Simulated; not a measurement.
Run report: ThGeS, density-of-states calculation (part 1 of 2)

- system: ThGeS (I4/mmm, 6 atoms in the cell)
- method: DFT HSE06 + D3(BJ), scalar-relativistic, plane waves, PAW, no spin polarisation (unnamed code)

The structure derives from an entry of the Crystallography Open Database. Figures and captions count atoms from 1; the log counts them from 0 in places.

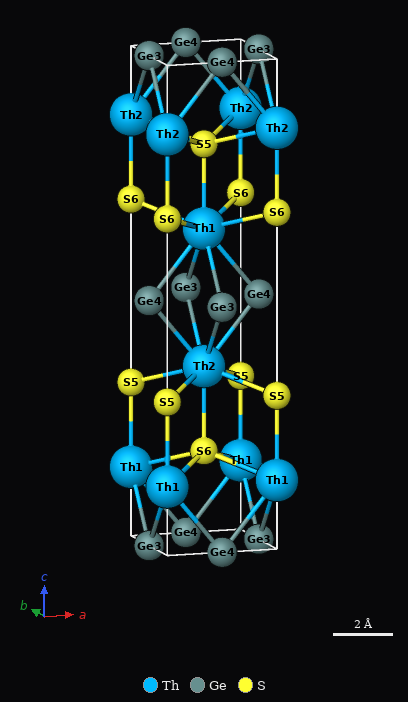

Figure 1. The structure (ball-and-stick view of the cell 2 times as large as that of the calculation, set on its symmetry axes, seen slightly off an axis; atoms are numbered from 1 in the order of the input).

Input:
```yaml
crystal:
  lattice:
    - [-1.9756738134, 1.9756738134, 8.5253594866]
    - [1.9756738134, -1.9756738134, 8.5253594866]
    - [1.9756738134, 1.9756738134, -8.5253594866]
  atoms:
    - { symbol: Th, position: [0.1405352435, 0.1405352435, 0.0] }
    - { symbol: Th, position: [0.8594647565, 0.8594647565, 0.0] }
    - { symbol: Ge, position: [0.5, 0.0, 0.5] }
    - { symbol: Ge, position: [0.0, 0.5, 0.5] }
    - { symbol: S, position: [0.3131498727, 0.3131498727, 0.0] }
    - { symbol: S, position: [0.6868501273, 0.6868501273, 0.0] }
basis:
  ecutwfc: 420
  ecutrho_ratio: 4
kpoints:
  mp_grid: { grid: [6, 6, 6] }
hamiltonian:
  xc: hse06
  dispersion: d3bj
scf:
  occupations: { method: gaussian, width: 0.05 }
  n_extra_bands: 16
output:
  forces: true
  stress: true
  eigenvalues: true
  populations: true
  hubbard: { sites: [{ species: Th, l: f }] }
  dos: { projected: true, de: 0.02 }
  write_density: true
  write_potential: true
  elf: true
  volumetric_format: npy
```

Run on 8 threads of Arm Neoverse V2, 24 GiB of memory available, shared host.

Run as:
```bash
dft run input.yaml --threads 8 --pin off --max-ram 12288MiB --backend cpu --events-out ev --progress --plain --runs-dir out
```

Log:
```
Warning: output.stress: scf.convergence.dr2_threshold = 1e-7 eV (the SCF's general default) is looser than the 6e-10 eV advised for a printed stress (1e-10 eV for each atom of the cell: 6). What an SCF threshold leaves in a stress goes as its square root, and in the free energy as the threshold itself, and one threshold admits the most on a small cell: of the crystals measured, under no hybrid functional and no lock of the moments, on runs that ended without the residual-converged pass, on stresses that held no estimate of that error, the worst erred by over 100 MPa in a component at 1e-7 eV an atom and by under 5 at 1e-10. Set scf.convergence.dr2_threshold to 6e-10 eV or tighter. The threshold is an SCF's pass mark: one that does not reach it within its budget of iterations ends unconverged, or closes short of it on a stop that the run arms, and scf.convergence.dr2_threshold's page says what that costs each kind of run
Warning: output.stress: scf.exx.energy_threshold = 1e-6 eV is looser than the 6e-8 eV advised for a stress under a hybrid functional (1e-8 eV for each atom of the cell: 6). Every SCF of the exchange loop can meet its threshold on dr2 while the loop round them stops early: no threshold on dr2 bounds what that leaves in the stress. Set scf.exx.energy_threshold to 6e-8 eV or tighter. The threshold is the loop's pass mark: a loop that does not reach it within its budget of cycles ends unconverged, and scf.exx.energy_threshold's page has the law
basis.fft_grid_basis auto: the FFT boxes are laid along the combinations [[1, -1, 0], [0, 1, 0], [1, 0, 1]] of the cell's own vectors, 5.588, 8.972 and 3.951 Å long. The dense box has 40×60×27 points. Along the cell's own vectors, as sized, it would have 60×60×60, 3.33 times as many. Of the 16 symmetry operations that the crystal satisfies within crystal.symmetry.tolerance (time reversal apart; of a slab, those that keep its plane) the dense box along the cell's own vectors carries 16, and the one as laid loses 14 of those. basis.fft_grid_basis: typed keeps the cell's own vectors: state it where this run's energies or levels are differenced outside the engine with another run's, or held beside a run that keeps those vectors. Those combinations have planes normal to reciprocal vector 3, as the cell's own vectors have. Each planar average written beside output.write_density, output.write_potential has a row for each plane of the box: 27. The volumetric files lie along those combinations, not along the cell's own vectors: a cube or XSF file states them, and fields.json those of NumPy files.
Th: projections on atomic orbitals take those of the free atom [Xe 4f14 5d10] 5f0 6s2 6p6 6d2 7s2, of charge +0.00 (hamiltonian.pseudopotentials.projection_atoms); the dataset's partial waves leave at most 9.8e-5 of an orbital's norm unspanned inside its sphere
scf.n_extra_bands = 16 over 32 filled bands (N_el = 64.0): the run solves 48 bands
Engine: dft, aarch64-unknown-linux-gnu
Pseudopotentials: kind: paw
Pseudopotential: Th, paw, valence charge 12, recommended cutoff 420 eV (normal), Th.paw
Pseudopotential: Ge, paw, valence charge 14, recommended cutoff 420 eV (normal), Ge.paw
Pseudopotential: S, paw, valence charge 6, recommended cutoff 420 eV (normal), S.paw
Functional definition: HSE06
  parameter a = 0.25
  parameter omega = 0.11/bohr
  exchange = pbe_x - a*pbe_x_sr(omega) + a*exact_x_sr(omega)
  correlation = pbe_c
Crystal: 6 atoms, lattice volume = 133.108 Å³
Basis set: ecut = 420 eV, 2601 PW (Γ), FFT grids on a1−a2, a2, a1+a3, exchange–correlation on 80×120×54 points (8 copies of the dense FFT grid, shifted against one another)
Bands: 48, of which v1, the nominal top of the filled ones, is band 32 counted from 1 (31 counted from 0)
Symmetry: 16 space group operations
Space group: I4/mmm (ITA 139), of the structure as read, at distance tolerance 5.1e-5 Å
k-points: 30 of 216
Non-local potential: Th, projectors of the file, l = 0: 3, l = 1: 2, l = 2: 2, l = 3: 3
Non-local potential: Ge, projectors of the file, l = 0: 2, l = 1: 2, l = 2: 3, l = 3: 1
Non-local potential: S, projectors of the file, l = 0: 2, l = 1: 2, l = 2: 2
PAW form: soft (Blöchl's): semilocal exchange-correlation on the pseudo side does not see the compensation charge
PAW frozen core: Th, regenerated for the run's functional, and the local potential with it (the file was generated under x = pbe(κ = 0.804, μ = 0.2195149727645171), c = pbe(β = 0.06672455060314922))
PAW frozen core: Ge, regenerated for the run's functional, and the local potential with it (the file was generated under x = pbe(κ = 0.804, μ = 0.2195149727645171), c = pbe(β = 0.06672455060314922))
PAW frozen core: S, regenerated for the run's functional, and the local potential with it (the file was generated under x = pbe(κ = 0.804, μ = 0.2195149727645171), c = pbe(β = 0.06672455060314922))
PAW one-centre angular grid: Th, 590 points (default); XC on 64 Gauss nodes
PAW one-centre angular grid: Ge, 590 points (default); XC on 64 Gauss nodes
PAW one-centre angular grid: S, 110 points (default); XC on 64 Gauss nodes
Initial density: superposition of atomic densities (neutral atoms: chi_scale 0, normalization atom), corrected by the library's trained network
Initial wavefunctions: pseudopotential atomic-orbital guess
Functional: x = pbe(κ = 0.804, μ = 0.2195149727645171), c = pbe(β = 0.06672455060314922), warm-up for x = pbe(κ = 0.804, μ = 0.2195149727645171) + 0.25 (exact − pbe) at short range (hse, ω = 0.20786987370883472 Å⁻¹), c = pbe(β = 0.06672455060314922); HSE06 as pw.x's `hse` composes it (authors' and Libxc's form: `xc: wpbeh`)
SCF iter   1: F=—  HF=-36873.435379 eV  |F-HF|=—  |Δ(HF+E_count)|=         —  Δρ=5.59e-3  dr2=1.98e-2  ethr=1.77e-3  ⟨swp⟩=5.7  Hψ=6354  notcnv=0
preconditioner: auto → none  [insulator: Δε(μ)=0.055 eV  Ē_g=16.103 eV  σ=0.050 eV  W_gap=0.56  n_scr=34 (ndim 8)  ℏωp=24.9 eV  f_vac=0.000  D(μ)=2.32/eV (n_scr^D=12)]
SCF iter   2: F=—  HF=-36873.447325 eV  |F-HF|=—  |Δ(HF+E_count)|=   1.19e-2  Δρ=2.86e-3  dr2=5.22e-3  ethr=3.09e-5  ⟨swp⟩=5.8  Hψ=3916  notcnv=0  defer=10
SCF iter   3: F=—  HF=-36873.451434 eV  |F-HF|=—  |Δ(HF+E_count)|=   4.11e-3  Δρ=1.31e-3  dr2=2.71e-3  ethr=8.15e-6  ⟨swp⟩=3.7  Hψ=3215  notcnv=0  defer=2
iter 4 solved again at ethr=2.39e-7 eV; its pass at ethr=4.24e-6 eV (dr2=1.53e-4 eV) is discarded
SCF iter   4: F=—  HF=-36873.452185 eV  |F-HF|=—  |Δ(HF+E_count)|=   7.51e-4  Δρ=2.73e-4  dr2=2.00e-4  ethr=2.39e-7  ⟨swp⟩=4.5  Hψ=5857  notcnv=0  defer=1
eigensolver tolerance schedule calibrated: the retry pair's looser diagonalisation under-reported the residual by θ = 0.23 (0.19/decade); ethr = c·dr2/N_el runs at the constant in force after the calibration composes with the one it found (an armed cap, an earlier calibration), c = 2.9e-2
SCF iter   5: F=—  HF=-36873.452184 eV  |F-HF|=—  |Δ(HF+E_count)|=   1.80e-6  Δρ=6.75e-5  dr2=3.02e-6  ethr=8.95e-8  ⟨swp⟩=4.1  Hψ=3255  notcnv=0  defer=1
SCF iter   6: F=—  HF=-36873.452186 eV  |F-HF|=—  |Δ(HF+E_count)|=   2.72e-6  Δρ=1.32e-5  dr2=1.40e-7  ethr=1.35e-9  ⟨swp⟩=5.1  Hψ=4162  notcnv=0  defer=1
SCF iter   7: F=—  HF=-36873.452186 eV  |F-HF|=—  |Δ(HF+E_count)|=   9.58e-8  Δρ=2.00e-6  dr2=3.79e-9  ethr=6.27e-11  ⟨swp⟩=4.9  Hψ=3467  notcnv=0  defer=1
SCF iter   8: F=-36873.452187 eV  HF=-36873.452187 eV  |F-HF|=1.75e-10  |Δ(HF+E_count)|=   4.85e-9  Δρ=6.52e-7  dr2=4.43e-10  ethr=1.70e-12  ⟨swp⟩=5.0  Hψ=4210  notcnv=0  defer=1
SCF 1 converged in 8 iterations: F = -36873.452187 eV  dr2 = 4.43e-10
  greatest PAW one-centre occupation: 0.998 electrons in one spin orbital (limit 2), on the Ge atom at site 3 (counted from 0), in its partial waves of l = 2
Initial density: handed on by an earlier stage of this run
Initial wavefunctions: those handed on with the density
Functional: x = pbe(κ = 0.804, μ = 0.2195149727645171) + 0.25 (exact − pbe) at short range (hse, ω = 0.20786987370883472 Å⁻¹), c = pbe(β = 0.06672455060314922); HSE06 as pw.x's `hse` composes it (authors' and Libxc's form: `xc: wpbeh`)
Exchange kernel: α = 0.2500, screened, ω = 0.2079 Å⁻¹, Wigner–Seitz truncation, v(0) = 1046.8075 eV·Å³, q-mesh 6×6×6, nearest image of the exchange supercell L = 23.71 Å, pair-density grid 36×60×20, without the augmentation charges, whose exchange is taken in its separable form by FFT convolution over the k-point mesh (the finest that the files' search goes to), smooth part of the exact exchange by density-matrix convolution
Frozen-core exchange: fock
iter 1 solved again at ethr=9.87e-5 eV; its pass at ethr=1.00e-1 eV (dr2=2.20e-1 eV) is discarded
SCF iter   1: F=—  HF=-36881.613781 eV  |F-HF|=—  |Δ(HF+E_count)|=         —  Δρ=1.10e-2  dr2=3.57e-1  ethr=9.87e-5  ⟨swp⟩=6.4  Hψ=8902  notcnv=0
eigensolver tolerance schedule calibrated: the retry pair's looser diagonalisation under-reported the residual by θ = 0.32 (0.11/decade); ethr = c·dr2/N_el runs at the constant in force after the calibration composes with the one it found (an armed cap, an earlier calibration), c = 2.9e-2
preconditioner: auto → none  [insulator: Δε(μ)=0.085 eV  Ē_g=13.384 eV  σ=0.050 eV  W_gap=0.71  n_scr=34 (ndim 8)  ℏωp=20.4 eV  f_vac=0.000  D(μ)=1.92/eV (n_scr^D=4)]
SCF iter   2: F=—  HF=-36881.581135 eV  |F-HF|=—  |Δ(HF+E_count)|=   3.26e-2  Δρ=6.44e-3  dr2=4.70e-1  ethr=9.87e-5  ⟨swp⟩=5.4  Hψ=5657  notcnv=0
SCF iter   3: F=—  HF=-36881.509334 eV  |F-HF|=—  |Δ(HF+E_count)|=   7.18e-2  Δρ=3.18e-3  dr2=5.76e-2  ethr=9.87e-5  ⟨swp⟩=5.2  Hψ=4883  notcnv=0
SCF iter   4: F=—  HF=-36881.499527 eV  |F-HF|=—  |Δ(HF+E_count)|=   9.81e-3  Δρ=1.67e-3  dr2=3.98e-3  ethr=2.46e-5  ⟨swp⟩=4.0  Hψ=3795  notcnv=0
SCF iter   5: F=—  HF=-36881.528882 eV  |F-HF|=—  |Δ(HF+E_count)|=   2.94e-2  Δρ=1.31e-3  dr2=2.26e-3  ethr=9.67e-7  ⟨swp⟩=5.2  Hψ=5826  notcnv=0
SCF iter   6: F=—  HF=-36881.528250 eV  |F-HF|=—  |Δ(HF+E_count)|=   6.32e-4  Δρ=3.72e-4  dr2=1.16e-4  ethr=9.67e-7  ⟨swp⟩=4.2  Hψ=3603  notcnv=0
SCF iter   7: F=—  HF=-36881.528236 eV  |F-HF|=—  |Δ(HF+E_count)|=   1.35e-5  Δρ=5.96e-5  dr2=7.95e-5  ethr=4.25e-8  ⟨swp⟩=4.0  Hψ=3933  notcnv=0
SCF iter   8: F=—  HF=-36881.528893 eV  |F-HF|=—  |Δ(HF+E_count)|=   6.56e-4  Δρ=1.44e-4  dr2=3.39e-5  ethr=1.86e-9  ⟨swp⟩=7.9  Hψ=7235  notcnv=0  defer=11
SCF iter   9: F=-36881.528882 eV  HF=-36881.528883 eV  |F-HF|=1.07e-7  |Δ(HF+E_count)|=   1.02e-5  Δρ=1.30e-5  dr2=1.68e-6  ethr=1.86e-9  ⟨swp⟩=5.4  Hψ=4143  notcnv=0
SCF 2 stopped early in 9 iterations: F = -36881.528882 eV  dr2 = 1.68e-6
  Residual-converged pass: ⟨swp⟩=3.6  Hψ=3085  notcnv=0  max |occ|·‖R‖ = 6.5e-6 eV (tolerance 6.7e-6 eV)  dr2=1.68e-6  dr2_onsite=1.67e-8  max |Δocc| = 5.3e-10
  greatest PAW one-centre occupation: 0.998 electrons in one spin orbital (limit 2), on the Ge atom at site 2 (counted from 0), in its partial waves of l = 2
hybrid outer 1: dexx = +3.417e-2 eV, tail = 7.19e-5 eV
Exchange kernel: α = 0.2500, screened, ω = 0.2079 Å⁻¹, Wigner–Seitz truncation, v(0) = 1046.8075 eV·Å³, q-mesh 6×6×6, nearest image of the exchange supercell L = 23.71 Å, pair-density grid 36×60×20, without the augmentation charges, whose exchange is taken in its separable form by FFT convolution over the k-point mesh (the finest that the files' search goes to), smooth part of the exact exchange by density-matrix convolution
Frozen-core exchange: fock
SCF iter   1: F=—  HF=-36881.529133 eV  |F-HF|=—  |Δ(HF+E_count)|=         —  Δρ=6.92e-5  dr2=4.05e-6  ethr=5.62e-7  ⟨swp⟩=8.1  Hψ=4741  notcnv=0
preconditioner: auto → none  [insulator: Δε(μ)=0.064 eV  Ē_g=9.039 eV  σ=0.050 eV  W_gap=0.54  n_scr=34 (ndim 8)  ℏωp=17.0 eV  f_vac=0.000  D(μ)=1.90/eV (n_scr^D=4)]
SCF iter   2: F=—  HF=-36881.529133 eV  |F-HF|=—  |Δ(HF+E_count)|=   1.74e-7  Δρ=1.96e-5  dr2=5.71e-7  ethr=1.28e-9  ⟨swp⟩=4.5  Hψ=4162  notcnv=0
SCF iter   3: F=—  HF=-36881.529135 eV  |F-HF|=—  |Δ(HF+E_count)|=   1.75e-6  Δρ=1.23e-5  dr2=1.23e-7  ethr=1.23e-10  ⟨swp⟩=7.0  Hψ=5831  notcnv=0  defer=22
SCF iter   4: F=—  HF=-36881.529135 eV  |F-HF|=—  |Δ(HF+E_count)|=   3.14e-8  Δρ=3.31e-6  dr2=1.29e-8  ethr=4.44e-11  ⟨swp⟩=3.3  Hψ=2929  notcnv=0  defer=7
SCF iter   5: F=—  HF=-36881.529135 eV  |F-HF|=—  |Δ(HF+E_count)|=   4.62e-8  Δρ=1.63e-6  dr2=1.85e-9  ethr=2.88e-12  ⟨swp⟩=7.2  Hψ=5868  notcnv=0  defer=17  reapply=4
SCF iter   6: F=—  HF=-36881.529135 eV  |F-HF|=—  |Δ(HF+E_count)|=  8.59e-10  Δρ=3.75e-7  dr2=3.74e-10  ethr=1.00e-12  ⟨swp⟩=3.4  Hψ=2898  notcnv=0
SCF iter   7: F=-36881.529135 eV  HF=-36881.529135 eV  |F-HF|=8.73e-11  |Δ(HF+E_count)|=   2.10e-9  Δρ=2.13e-7  dr2=1.22e-10  ethr=1.00e-12  ⟨swp⟩=5.3  Hψ=3301  notcnv=0
SCF 3 converged in 7 iterations: F = -36881.529135 eV  dr2 = 1.22e-10
  Residual-converged pass: ⟨swp⟩=3.1  Hψ=3044  notcnv=0  max |occ|·‖R‖ = 2.6e-7 eV (tolerance 2.7e-7 eV)  dr2=1.26e-10  dr2_onsite=1.62e-11  max |Δocc| = 2.7e-13
```
